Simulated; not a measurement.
# Where MgS has its plasmon

Niningerite (MgS), cubic, space group Fm3̄m (No. 225), with a = 5.203 Å. The response was computed with PBE, for independent particles, on a mesh of 8 × 8 × 8 k-points, with Gaussian lines of 0.47 eV full width, widened afterwards by a Gaussian of 0.60 eV.

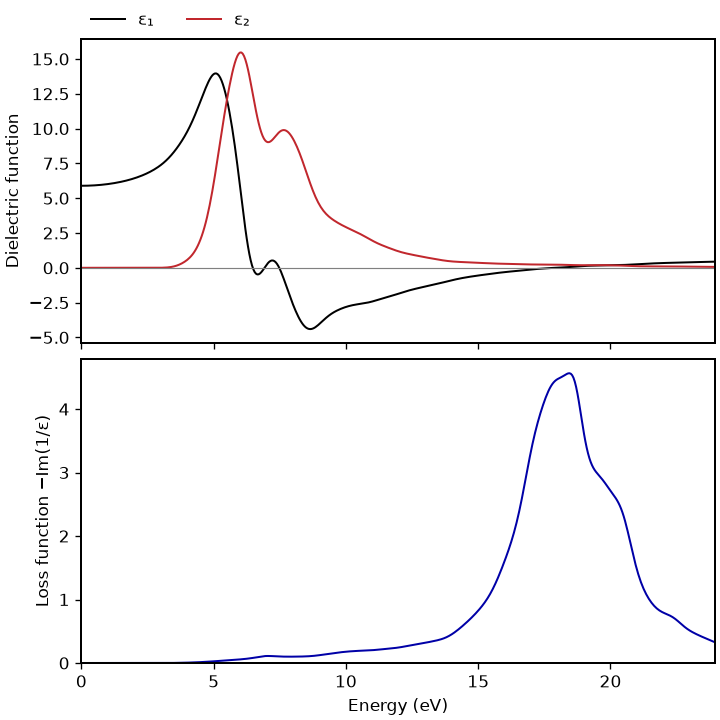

Of all losses up to 24 eV, where the spectrum ends, a fast electron suffers those of about 18.4 eV most readily: there the loss function peaks. At the peak ε₁ is 0.06 and ε₂ 0.20. As many free electrons as the outer s and p shells hold (8 in a cell of 35.2 Å³) would oscillate at 17.7 eV, close to the peak.

The loss is that of the limit of small momentum transfer. Local fields are left out. PBE's too small a gap and the missing excitons shift and reshape the losses of so wide-gap a crystal, those near the onset most.

The run (SCF and optical response, PBE, MgS, 2 atoms, k-mesh 7×7×7, cutoff 420 eV, dense mesh 8×8×8) took 1 s on 16 threads of Arm Neoverse V2, shared host.
